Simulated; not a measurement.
# SiGe: Mg on a Ge site, part 3 of 4

Aim: put Mg on a Ge site into a supercell of SiGe (P6_3mc host), relax it, and see where its spin, its levels and any extra charge sit.

DFT PBE, scalar-relativistic, plane waves, PAW.

## (4) The neutral defect

Contents of input.yaml:

```yaml
crystal:
  lattice:
    - [-5.856677, 3.381354, 6.450783]
    - [5.856677, -3.381354, 6.450783]
    - [5.856677, 10.144062, -6.450783]
  atoms:
    - { symbol: Si, position: [0.6108372188, 0.2769194493, 0.0002570903], spin: 0.2 }
    - { symbol: Si, position: [0.1058214788, 0.7717570768, 0.0002038493] }
    - { symbol: Si, position: [0.9343016564, 0.1042194502, 0.1656320595] }
    - { symbol: Si, position: [0.4395512851, 0.6023870138, 0.1682243665] }
    - { symbol: Si, position: [0.2712840468, 0.9364374703, 0.3349044573] }
    - { symbol: Si, position: [0.7696962204, 0.4377370033, 0.3323324291] }
    - { symbol: Si, position: [0.6040152058, 0.770508646, 0.5001007225] }
    - { symbol: Si, position: [0.103951505, 0.2705602006, 0.5001481689] }
    - { symbol: Si, position: [0.9366193985, 0.6016496074, 0.6654080744] }
    - { symbol: Si, position: [0.4376361959, 0.1055611097, 0.6679274] }
    - { symbol: Si, position: [0.2716259972, 0.4343715654, 0.8321492779] }
    - { symbol: Si, position: [0.7687898688, 0.9386780715, 0.8346780327] }
    - { symbol: Si, position: [0.0256032236, 0.3554776719, 0.000161795] }
    - { symbol: Si, position: [0.522872609, 0.8401693231, 0.0002196729], spin: 0.2 }
    - { symbol: Si, position: [0.3478256751, 0.1906507681, 0.1754185037], spin: 0.06 }
    - { symbol: Si, position: [0.8586658001, 0.6903678614, 0.1686413686] }
    - { symbol: Si, position: [0.6871074508, 0.0211019418, 0.3330732795] }
    - { symbol: Si, position: [0.1859782023, 0.521372968, 0.3348029895] }
    - { symbol: Si, position: [0.019666303, 0.8536716264, 0.4990710975] }
    - { symbol: Si, position: [0.5205157335, 0.354705018, 0.5009744936] }
    - { symbol: Si, position: [0.354189957, 0.6880945764, 0.667195884] }
    - { symbol: Si, position: [0.8512360906, 0.1867386095, 0.6653862796] }
    - { symbol: Si, position: [0.6899867475, 0.5217544727, 0.8313717889] }
    - { symbol: Si, position: [0.1716947612, 0.0151593216, 0.8241547439], spin: 0.06 }
    - { symbol: Mg, position: [0.4157828651, 0.0829371609, -0.0004985912], spin: 0.2 }
    - { symbol: Ge, position: [0.9182572782, 0.5846828976, 5.1695e-06] }
    - { symbol: Ge, position: [0.7504303128, 0.9159386434, 0.1665215754] }
    - { symbol: Ge, position: [0.2512308462, 0.419273755, 0.1696425729] }
    - { symbol: Ge, position: [0.0853019221, 0.7507466173, 0.3347690349] }
    - { symbol: Ge, position: [0.5836467254, 0.2516400441, 0.3344550509] }
    - { symbol: Ge, position: [0.4169127738, 0.5836978137, 0.5001274389] }
    - { symbol: Ge, position: [0.9168992429, 0.0835810503, 0.5000830989] }
    - { symbol: Ge, position: [0.7504727518, 0.4160424007, 0.6652084629] }
    - { symbol: Ge, position: [0.2493336961, 0.917175026, 0.6655405042] }
    - { symbol: Ge, position: [0.0815653727, 0.2499899514, 0.8306000139] }
    - { symbol: Ge, position: [0.5839733567, 0.7496126718, 0.8338270914] }
    - { symbol: Ge, position: [0.8372618308, 0.1713886593, 0.0001473954] }
    - { symbol: Ge, position: [0.3336258337, 0.6607365279, 0.0002015363] }
    - { symbol: Ge, position: [0.1639535464, 0.0001790176, 0.1693591924] }
    - { symbol: Ge, position: [0.671321718, 0.5034850004, 0.1661446829] }
    - { symbol: Ge, position: [0.5008795042, 0.8337411313, 0.3333296188] }
    - { symbol: Ge, position: [-0.0006748663, 0.3330727808, 0.3333974466] }
    - { symbol: Ge, position: [0.8337045551, 0.6669432678, 0.4997104295] }
    - { symbol: Ge, position: [0.3340717378, 0.1674619065, 0.5005871256] }
    - { symbol: Ge, position: [0.1677827912, 0.5004961645, 0.666994266] }
    - { symbol: Ge, position: [0.6661525485, -0.0002569051, 0.6668818954] }
    - { symbol: Ge, position: [0.5054199032, 0.337403055, 0.8342235462] }
    - { symbol: Ge, position: [-0.0053367096, 0.8308583098, 0.8309867769] }
magnetization:
  spin_polarized: true
basis:
  ecutwfc: 420
  fft_grid_basis: typed
kpoints:
  mp_grid: { grid: [2, 2, 2] }
hamiltonian:
  xc: pbe
  pseudopotentials: { kind: paw }
scf:
  occupations: { method: gaussian, width: 0.05 }
output:
  forces: true
  stress: false
  eigenvalues: true
  bader: true
  write_density: true
  volumetric_format: npy
  populations: true
```

Started as:

```console
$ dft run input.yaml --threads 8 --pin off --max-ram 16384MiB --backend cpu --events-out ev --progress --plain --runs-dir out
```

Log:

```text
Warning: RAYON_NUM_THREADS=8 ignored (pool sized by the plan → 8); use --threads N
Engine: dft, aarch64-unknown-linux-gnu
Pseudopotentials: kind: paw
Pseudopotential: Si, paw, valence charge 4, recommended cutoff 420 eV (normal), Si.paw
Pseudopotential: Mg, paw, valence charge 10, recommended cutoff 420 eV (normal), Mg.paw
Pseudopotential: Ge, paw, valence charge 14, recommended cutoff 420 eV (normal), Ge.paw
Functional definition: PBE
  parameter kappa = 0.804
  parameter beta = 0.06672455060314922
  exchange = pbe_x(kappa = kappa, mu = beta*pi^2/3)
  correlation = pbe_c(beta = beta)
Crystal: 48 atoms, lattice volume = 1021.985 Å³
Basis set: ecut = 420 eV, 20009 PW (Γ), exchange–correlation on 128×128×180 points (8 copies of the dense FFT grid, shifted against one another)
Bands: 263, of which v1, the nominal top of the filled ones, is band 214 counted from 1 (213 counted from 0)
Symmetry: 1 space group operations
Space group: P1 (ITA 1), of the structure as read, at distance tolerance 1.0e-4 Å
Magnetic group: BNS 1.1 (UNI 1), of the structure as read, at distance tolerance 1.0e-4 Å
k-points: 8
Non-local potential: Si, projectors of the file, l = 0: 2, l = 1: 2, l = 2: 2
Non-local potential: Mg, projectors of the file, l = 0: 3, l = 1: 2, l = 2: 1
Non-local potential: Ge, projectors of the file, l = 0: 2, l = 1: 2, l = 2: 3, l = 3: 1
PAW form: soft (Blöchl's): semilocal exchange-correlation on the pseudo side does not see the compensation charge
PAW one-centre angular grid: Si, 110 points (default); XC on 64 Gauss nodes
PAW one-centre angular grid: Mg, 110 points (default); XC on 64 Gauss nodes
PAW one-centre angular grid: Ge, 590 points (default); XC on 64 Gauss nodes
Initial density: superposition of atomic densities (chi_scale 0.1, normalization cell, long waves kept (reshape's long-wave potential 0.17 eV rms))
Starting moments: Σ|m| = 0.72 μB on 5 of 48 sites
Initial wavefunctions: pseudopotential atomic-orbital guess
Functional: x = pbe(κ = 0.804, μ = 0.2195149727645171), c = pbe(β = 0.06672455060314922)
SCF iter   1: F=—  HF=-115967.055157 eV  |F-HF|=—  |Δ(HF+E_count)|=         —  Δρ=2.06e-2 (↑1.97e-2 ↓2.06e-2)  dr2=2.19e1  dr2_m=9.01e-2  M=0.184 μB ∫|m|=0.261 μB  β_m=0.30  ethr=3.10e-3  ⟨swp⟩=6.0  Hψ=17127  notcnv=0  defer=41
preconditioner: auto → Kerker (q_TF=auto, 2.360 Å⁻¹)  [metal: Δε(μ)=0.016 eV  Ē_g=18.272 eV  σ=0.050 eV  W_gap=0.17  n_scr=220 (ndim 8)  ℏωp=23.8 eV  f_vac=0.000  D(μ)=17.43/eV (n_scr^D=102)]
spin=Collinear: Kerker preconditioning applied to the charge; magnetization (m = ρ↑ − ρ↓) channel mixes plain (no charge-response kernel on spin).
SCF iter   2: F=—  HF=-115965.852278 eV  |F-HF|=—  |Δ(HF+E_count)|=    1.20e0  Δρ=1.60e-2 (↑1.54e-2 ↓1.60e-2)  dr2=1.43e1  dr2_m=4.47e-2  M=0.203 μB ∫|m|=0.230 μB  β_m=0.30  ethr=3.10e-3  ⟨swp⟩=1.0  Hψ=4848  notcnv=0  defer=77
SCF iter   3: F=—  HF=-115963.615806 eV  |F-HF|=—  |Δ(HF+E_count)|=    2.24e0  Δρ=4.01e-3 (↑4.01e-3 ↓3.60e-3)  dr2=9.38e-1  dr2_m=2.19e-2  M=0.241 μB ∫|m|=0.283 μB  β_m=0.30  ethr=3.10e-3  ⟨swp⟩=3.1  Hψ=5808  notcnv=0  defer=77
SCF iter   4: F=—  HF=-115963.508336 eV  |F-HF|=—  |Δ(HF+E_count)|=   1.07e-1  Δρ=2.78e-3 (↑2.78e-3 ↓2.65e-3)  dr2=4.87e-1  dr2_m=1.10e-2  M=0.271 μB ∫|m|=0.282 μB  β_m=0.30  ethr=2.19e-4  ⟨swp⟩=2.5  Hψ=8397  notcnv=0  defer=662
SCF iter   5: F=—  HF=-115963.560336 eV  |F-HF|=—  |Δ(HF+E_count)|=   5.20e-2  Δρ=1.70e-3 (↑1.48e-3 ↓1.70e-3)  dr2=1.42e-1  dr2_m=5.60e-3  M=0.296 μB ∫|m|=0.304 μB  β_m=0.30  ethr=1.14e-4  ⟨swp⟩=2.1  Hψ=7093  notcnv=0  defer=662
SCF iter   6: F=—  HF=-115963.588183 eV  |F-HF|=—  |Δ(HF+E_count)|=   2.78e-2  Δρ=9.15e-4 (↑7.82e-4 ↓9.15e-4)  dr2=3.57e-2  dr2_m=2.90e-3  M=0.315 μB ∫|m|=0.322 μB  β_m=0.30  ethr=3.31e-5  ⟨swp⟩=2.0  Hψ=7028  notcnv=0  defer=662
SCF iter   7: F=—  HF=-115963.589973 eV  |F-HF|=—  |Δ(HF+E_count)|=   1.79e-3  Δρ=5.59e-4 (↑5.59e-4 ↓4.74e-4)  dr2=9.60e-3  dr2_m=1.57e-3  M=0.341 μB ∫|m|=0.347 μB  β_m=0.30  ethr=8.34e-6  ⟨swp⟩=2.0  Hψ=6978  notcnv=0  defer=662
SCF iter   8: F=—  HF=-115963.589651 eV  |F-HF|=—  |Δ(HF+E_count)|=   3.22e-4  Δρ=3.93e-4 (↑3.93e-4 ↓3.28e-4)  dr2=5.15e-3  dr2_m=9.13e-4  M=0.371 μB ∫|m|=0.377 μB  β_m=0.30  ethr=2.24e-6  ⟨swp⟩=2.0  Hψ=6913  notcnv=0  defer=662
SCF iter   9: F=—  HF=-115963.590243 eV  |F-HF|=—  |Δ(HF+E_count)|=   5.93e-4  Δρ=3.04e-4 (↑2.40e-4 ↓3.04e-4)  dr2=7.74e-4  dr2_m=5.98e-4  M=0.403 μB ∫|m|=0.410 μB  β_m=0.30  ethr=1.20e-6  ⟨swp⟩=2.0  Hψ=6977  notcnv=0  defer=662
SCF iter  10: F=—  HF=-115963.590489 eV  |F-HF|=—  |Δ(HF+E_count)|=   2.45e-4  Δρ=2.54e-4 (↑2.17e-4 ↓2.54e-4)  dr2=3.57e-4  dr2_m=4.58e-4  M=0.438 μB ∫|m|=0.446 μB  β_m=0.30  ethr=1.81e-7  ⟨swp⟩=3.0  Hψ=7018  notcnv=0  defer=662
[... 8 lines left out ...]
spin-set hold released at iteration 17 (site moments' squared step at or under half its running peak, from the soft ceiling on): the magnetisation degrees of freedom join the quasi-Newton model from the next iteration; the mixer history was flushed
SCF iter  18: F=—  HF=-115963.594110 eV  |F-HF|=—  |Δ(HF+E_count)|=   4.15e-4  Δρ=1.87e-4 (↑1.75e-4 ↓1.87e-4)  dr2=3.27e-5  dr2_m=3.05e-4  M=0.708 μB ∫|m|=0.725 μB  β_m=0.25  ethr=1.60e-9  ⟨swp⟩=3.0  Hψ=8160  notcnv=0  defer=662
SCF iter  19: F=—  HF=-115963.595284 eV  |F-HF|=—  |Δ(HF+E_count)|=   1.17e-3  Δρ=1.41e-4 (↑1.23e-4 ↓1.41e-4)  dr2=6.07e-5  dr2_m=1.62e-4  M=0.783 μB ∫|m|=0.806 μB  β_m=0.82  ethr=1.60e-9  ⟨swp⟩=4.0  Hψ=8673  notcnv=0  defer=662
SCF iter  20: F=—  HF=-115963.596092 eV  |F-HF|=—  |Δ(HF+E_count)|=   8.08e-4  Δρ=2.88e-5 (↑2.86e-5 ↓2.88e-5)  dr2=9.27e-6  dr2_m=6.92e-6  M=0.855 μB ∫|m|=0.888 μB  β_m=0.78  ethr=1.60e-9  ⟨swp⟩=4.0  Hψ=9429  notcnv=0  defer=662
SCF iter  21: F=—  HF=-115963.596129 eV  |F-HF|=—  |Δ(HF+E_count)|=   3.79e-5  Δρ=1.35e-5 (↑1.35e-5 ↓1.07e-5)  dr2=6.71e-6  dr2_m=9.88e-7  M=0.872 μB ∫|m|=0.907 μB  β_m=0.68  ethr=1.60e-9  ⟨swp⟩=3.2  Hψ=8301  notcnv=0  defer=662
SCF iter  22: F=—  HF=-115963.596127 eV  |F-HF|=—  |Δ(HF+E_count)|=   2.36e-6  Δρ=1.31e-5 (↑1.31e-5 ↓1.05e-5)  dr2=1.20e-6  dr2_m=1.21e-6  M=0.863 μB ∫|m|=0.897 μB  β_m=0.84  ethr=1.57e-9  ⟨swp⟩=3.0  Hψ=8055  notcnv=0  defer=662
SCF iter  23: F=—  HF=-115963.596128 eV  |F-HF|=—  |Δ(HF+E_count)|=   1.19e-6  Δρ=1.14e-5 (↑1.14e-5 ↓8.63e-6)  dr2=1.49e-6  dr2_m=9.02e-7  M=0.872 μB ∫|m|=0.908 μB  β_m=0.72  ethr=2.80e-10  ⟨swp⟩=4.0  Hψ=8442  notcnv=0  defer=662
SCF iter  24: F=—  HF=-115963.596131 eV  |F-HF|=—  |Δ(HF+E_count)|=   3.15e-6  Δρ=3.78e-6 (↑3.78e-6 ↓2.97e-6)  dr2=2.56e-7  dr2_m=1.00e-7  M=0.869 μB ∫|m|=0.904 μB  β_m=0.85  ethr=2.80e-10  ⟨swp⟩=2.9  Hψ=7194  notcnv=0  defer=662
SCF iter  25: F=—  HF=-115963.596132 eV  |F-HF|=—  |Δ(HF+E_count)|=   3.90e-7  Δρ=8.40e-7 (↑8.40e-7 ↓6.59e-7)  dr2=2.56e-8  dr2_m=4.32e-9  M=0.868 μB ∫|m|=0.903 μB  β_m=0.81  ethr=2.34e-11  ⟨swp⟩=10.6  Hψ=23400  notcnv=0
SCF iter  26: F=—  HF=-115963.596132 eV  |F-HF|=—  |Δ(HF+E_count)|=   1.58e-8  Δρ=3.00e-7 (↑3.00e-7 ↓2.33e-7)  dr2=3.04e-9  dr2_m=4.91e-10  M=0.868 μB ∫|m|=0.903 μB  β_m=0.77  ethr=5.98e-12  ⟨swp⟩=3.0  Hψ=9174  notcnv=0
SCF iter  27: F=-115963.596132 eV  HF=-115963.596132 eV  |F-HF|=1.02e-10  |Δ(HF+E_count)|=   1.80e-9  Δρ=1.21e-7 (↑1.21e-7 ↓9.62e-8)  dr2=5.87e-10  dr2_m=7.77e-11  M=0.868 μB ∫|m|=0.903 μB  ethr=1.00e-12  ⟨swp⟩=3.0  Hψ=7787  notcnv=0
SCF 1 converged in 27 iterations: F = -115963.596132 eV  dr2 = 5.87e-10
SCF converged after 27 iterations
Magnetization: 0.8679 μB (214.4340 up, 213.5660 down)
Absolute magnetization: 0.9045 μB (∫|ρ↑−ρ↓|, with the PAW one-centre terms)
Spin contamination: 0.0165 ħ² per cell (⟨S²⟩ above its minimum at these occupations)
Per-site moments (μB) at R_I (Å): [(0.006718109546720783, 0.9803284710794424), (0.010740606717968119, 0.9949674918685039), (0.00362447932705342, 0.9859203297194743), (0.00233234735164146, 0.9858101898830598), (0.0054220952788003604, 0.9863349395330514), (0.001704616947870064, 0.9891266689708963), (0.0006461026516094619, 0.9882224299762248), (0.0006510671167550376, 0.9881988745086375), (0.005414235718940877, 0.9863442486113613), (0.001711969218913275, 0.9890965059323419), (0.002338369684343912, 0.9859280841969875), (0.003622617764529393, 0.9857974773992245), (0.0028874339847595157, 0.9879727994687787), (0.025341244198891756, 0.9787241810386518), (0.06407402044816896, 0.9789341543138262), (0.008433821704270037, 0.981269080688094), (0.003068379069761495, 0.9892615114692984), (0.01119366016363484, 0.9823700923784157), (0.012831563661424105, 0.9826287228848739), (0.012717792454917175, 0.982485453900056), (0.0030932888808057886, 0.9892449644447386), (0.01124077944778112, 0.9824033140094562), (0.008461896396682822, 0.981375545493878), (0.06442755764628161, 0.9788166178455832), (0.030145183211517837, 1.0332062206754637), (0.002021719591671857, 0.9913711890094262), (0.005156671223078684, 0.9787241810386518), (0.005465102806387438, 0.9789341543138262), (0.009104186562592646, 0.981269080688094), (0.009358005250248595, 0.9811959574520068), (0.002530204643148294, 0.9867585547414691), (0.002531921121039995, 0.9868774942175478), (0.009100955543525175, 0.981375545493878), (0.009371182493973403, 0.981193121756937), (0.005424768009256787, 0.9788166178455832), (0.005211551078257489, 0.9788383282613816), (0.0019234693532772934, 0.9804094674711084), (0.0018800600159848502, 0.9813708495844313), (0.004246756638960591, 0.9805961504731402), (0.003200635328245899, 0.9803284710794424), (0.0006626316202398706, 0.9880260414044625), (0.00042421911292830184, 0.9881988745086375), (0.0011581454063544082, 0.9885896711389834), (0.0011634507912884095, 0.9886171015755774), (0.0006534747940221234, 0.988045791576402), (0.00041933101857390473, 0.9882224299762248), (0.0032038173139508517, 0.9806131181236707), (0.004213562819469637, 0.9804323820017441)]
Free energy (F): -115963.596132 eV
Harris-Foulkes:  -115963.596132 eV  (|F-HF|=1.02e-10)
Internal energy: -115963.586967 eV  (E = F + TS)
E sigma→0 (E₀):  -115963.591549 eV
Entropy (-TS):   -0.009165 eV (-0.191 meV/atom)
Fermi energy:    7.252538 eV
--- Per-component energies (eV) ---
  E_band       = -3846.417412
  E_kinetic    = 3610.071052
  E_local      = -62951.195761  (includes V_loc(G=0)·N_el)
  E_nonlocal   = 10358.624335
  E_hartree    = 27544.428907
  E_xc         = -3093.146325
  E_vxc        = -2647.844538  (∫ρ·V_xc dr)
  E_paw        = -59065.638222  (= ΣΔE_a)
  E_vpaw       = -7304.938140  (= ΣTr[D̂ρ^β])
  E_aug_tail   = 0.007542  (compensation charges beyond the density's cutoff)
  E_ewald      = -32366.738495
  E_smearing   = -0.009165  (= −TS)
  E_closure    = -0.000000  (closes the sum)
  Σ components = -115963.596132   (vs F -115963.596132, Δ=0.00e0)
--- Forces (eV/Å), atoms counted from 1 ---
  atom   1  Si     0.00069391    -0.00688586    -0.01214467
  atom   2  Si     0.00025189    -0.00123457    -0.01948829
  atom   3  Si    -0.00533750    -0.00022403    -0.00132766
  atom   4  Si     0.00196043    -0.00458611    -0.00313097
  atom   5  Si    -0.00649372    -0.00306454     0.00078867
  atom   6  Si    -0.00004722     0.00215741     0.00082402
  atom   7  Si     0.00086072    -0.00065561    -0.00080618
  atom   8  Si     0.00025932     0.00266345    -0.00225157
  atom   9  Si    -0.00014312     0.00505234    -0.00221668
  atom  10  Si     0.00225281    -0.00106079    -0.00333929
  atom  11  Si     0.00431456    -0.00042748    -0.00636210
  atom  12  Si     0.00145950     0.00237095    -0.00118957
  atom  13  Si     0.00439632    -0.00343209     0.00705927
  atom  14  Si    -0.00113906    -0.00074650     0.00107125
  atom  15  Si    -0.00027154    -0.00476625    -0.00040969
  atom  16  Si     0.00499502    -0.00051562     0.00122513
  atom  17  Si    -0.00232409     0.00982019     0.00168336
  atom  18  Si    -0.00499611     0.00127230     0.00141043
  atom  19  Si     0.00222667    -0.00158784    -0.00468921
  atom  20  Si    -0.00140471    -0.00357183    -0.00346141
  atom  21  Si    -0.00847852    -0.00531283     0.00447928
  atom  22  Si    -0.00444610     0.00240535    -0.00018839
  atom  23  Si     0.00309102    -0.00042608     0.00117714
  atom  24  Si     0.00447293    -0.00076612    -0.00065717
  atom  25  Mg    -0.00115903     0.01228558     0.01793716
  atom  26  Ge    -0.00204801     0.00190682    -0.00527181
  atom  27  Ge     0.00571732    -0.00093318     0.00186659
  atom  28  Ge    -0.00186775    -0.00184667    -0.00103249
  atom  29  Ge     0.00388268     0.00459172     0.00347285
  atom  30  Ge    -0.00394109     0.00139109     0.00180185
  atom  31  Ge     0.00373052     0.00384328    -0.00310511
  atom  32  Ge     0.00057109    -0.00302937    -0.00087960
  atom  33  Ge    -0.00165099    -0.00163031     0.00345910
  atom  34  Ge    -0.00032727     0.00424785     0.00101471
  atom  35  Ge    -0.00317620     0.00376218     0.00121754
  atom  36  Ge    -0.00005844    -0.00374736     0.00037739
  atom  37  Ge     0.00259364    -0.00121605     0.00590051
  atom  38  Ge     0.00422537    -0.00481926     0.00243421
  atom  39  Ge     0.00074130     0.00041985     0.00319379
  atom  40  Ge    -0.00274471     0.00195964    -0.00142907
  atom  41  Ge     0.00049941    -0.00312171     0.00630683
  atom  42  Ge     0.00021565     0.00168690    -0.00152237
  atom  43  Ge     0.00055236    -0.00028653    -0.00005984
  atom  44  Ge    -0.00152401    -0.00001548    -0.00187000
  atom  45  Ge     0.00551401    -0.00075634     0.00450999
  atom  46  Ge    -0.00099477    -0.00158122    -0.00019680
  atom  47  Ge    -0.00263540     0.00297553    -0.00082472
  atom  48  Ge    -0.00226895    -0.00256475     0.00464254
  max |Σ_I F_I| component: 1.07e-6 eV/Å
--- Band table (eV; the first three rows and the last of 16) ---
[... 4 lines left out ...]
--- Löwdin populations: 48 sites ---
  site symbol       q [e]    m [muB]
     0     Si      4.3328     0.0143
     1     Si      3.8850     0.0206
     2     Si      3.8820     0.0076
     3     Si      3.8815     0.0045
     4     Si      3.8859     0.0110
     5     Si      3.8828     0.0028
     6     Si      3.8871     0.0012
     7     Si      3.8870     0.0012
     8     Si      3.8858     0.0110
     9     Si      3.8829     0.0028
    10     Si      3.8815     0.0045
    11     Si      3.8821     0.0075
    12     Si      3.8844     0.0049
    13     Si      4.3023     0.0694
    14     Si      4.2773     0.1885
    15     Si      3.8851     0.0179
    16     Si      3.8835     0.0053
    17     Si      3.8856     0.0232
    18     Si      3.8830     0.0260
    19     Si      3.8831     0.0258
    20     Si      3.8836     0.0054
    21     Si      3.8854     0.0233
    22     Si      3.8853     0.0179
    23     Si      4.2782     0.1896
    24     Mg      8.6531    -0.0004
    25     Ge     14.0500     0.0039
    26     Ge     14.0360     0.0096
    27     Ge     14.0367     0.0066
    28     Ge     14.0606     0.0203
    29     Ge     14.0364     0.0141
    30     Ge     14.0489     0.0053
    31     Ge     14.0489     0.0054
    32     Ge     14.0606     0.0203
    33     Ge     14.0367     0.0141
    34     Ge     14.0367     0.0065
    35     Ge     14.0363     0.0097
    36     Ge     14.0354     0.0037
    37     Ge     14.0339     0.0020
    38     Ge     14.0340     0.0038
    39     Ge     14.0345     0.0069
    40     Ge     14.0469     0.0014
    41     Ge     14.0465     0.0006
    42     Ge     14.0468     0.0023
    43     Ge     14.0468     0.0023
    44     Ge     14.0469     0.0014
    45     Ge     14.0465     0.0006
    46     Ge     14.0347     0.0069
    47     Ge     14.0339     0.0037
  spilling = 0.003502 (of n_electrons = 428.000000)
--- Bader charges: 48 sites ---
  site symbol  charge [e]  shift [e]    m [muB]
     0     Si     -0.1229     0.0023     0.0185
     1     Si      0.2470     0.0030     0.0185
     2     Si      0.2772     0.0020     0.0069
     3     Si      0.2796     0.0019     0.0042
     4     Si      0.2806     0.0017     0.0102
     5     Si      0.2694     0.0022     0.0030
     6     Si      0.2721     0.0021     0.0014
     7     Si      0.2722     0.0021     0.0014
     8     Si      0.2807     0.0017     0.0102
     9     Si      0.2692     0.0022     0.0030
    10     Si      0.2794     0.0019     0.0042
    11     Si      0.2773     0.0020     0.0069
    12     Si      0.2720     0.0022     0.0046
    13     Si     -0.1279     0.0015     0.0630
    14     Si     -0.1238     0.0011     0.1591
    15     Si      0.2853     0.0017     0.0166
    16     Si      0.2699     0.0023     0.0052
    17     Si      0.2810     0.0018     0.0209
    18     Si      0.2809     0.0018     0.0241
    19     Si      0.2811     0.0018     0.0239
    20     Si      0.2699     0.0023     0.0053
    21     Si      0.2809     0.0018     0.0210
    22     Si      0.2845     0.0017     0.0166
    23     Si     -0.1278     0.0010     0.1604
    24     Mg      1.4407     0.0011     0.0253
    25     Ge     -0.2642     0.0022     0.0052
    26     Ge     -0.2857     0.0012     0.0134
    27     Ge     -0.2858     0.0012     0.0151
    28     Ge     -0.3125     0.0009     0.0240
    29     Ge     -0.2754     0.0015     0.0244
    30     Ge     -0.2727     0.0019     0.0061
    31     Ge     -0.2725     0.0019     0.0061
    32     Ge     -0.3125     0.0009     0.0240
    33     Ge     -0.2755     0.0015     0.0245
    34     Ge     -0.2859     0.0012     0.0151
    35     Ge     -0.2857     0.0012     0.0135
    36     Ge     -0.2841     0.0014     0.0047
    37     Ge     -0.2824     0.0013     0.0053
    38     Ge     -0.2818     0.0013     0.0123
    39     Ge     -0.2840     0.0013     0.0076
    40     Ge     -0.2706     0.0019     0.0017
    41     Ge     -0.2701     0.0019     0.0014
    42     Ge     -0.2707     0.0019     0.0030
    43     Ge     -0.2707     0.0019     0.0030
    44     Ge     -0.2706     0.0019     0.0017
    45     Ge     -0.2699     0.0019     0.0014
    46     Ge     -0.2835     0.0014     0.0076
    47     Ge     -0.2817     0.0013     0.0123
  estimated error of the sums over rays = 5.3e-4 e
```

It took 4.2 min on 8 threads of Arm Neoverse V1, shared host; peak memory 10 GiB.

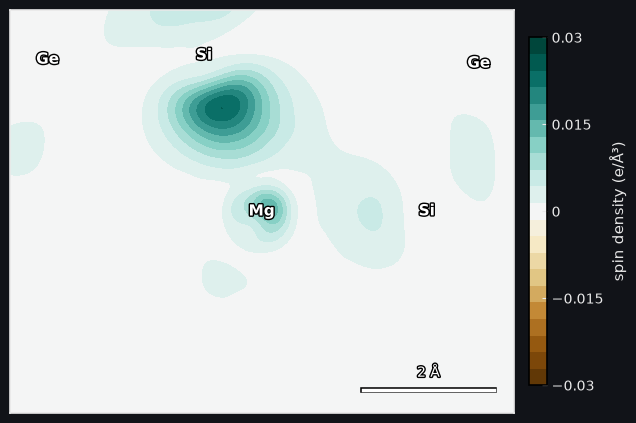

Spin density (up less down): a map on a plane through the defect site (centre) and two of its neighbours.

What does the spin density show?

- The supercell carries 0.9 μB.
- The unpaired spin is partly localised: about 50 % lies on the atoms within 3.2 Å of the site, which are 10 % of all atoms; the largest shares are on two Si atoms 2.5 Å from the site (35 % together) and one Si atom 2.5 Å from the site (under 10 %).

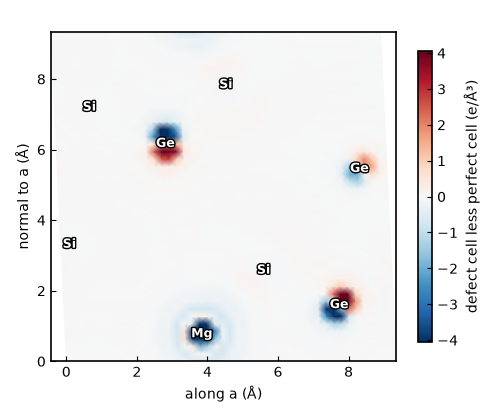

Density of the defect cell less that of the perfect one in a lattice plane of the grid's cell (edges 9.35 and 9.35 Å, at 0.000 of the third edge), which holds Si and Mg and Ge; moved atoms show as pairs of gain and loss.

[end of part 3 of 4]
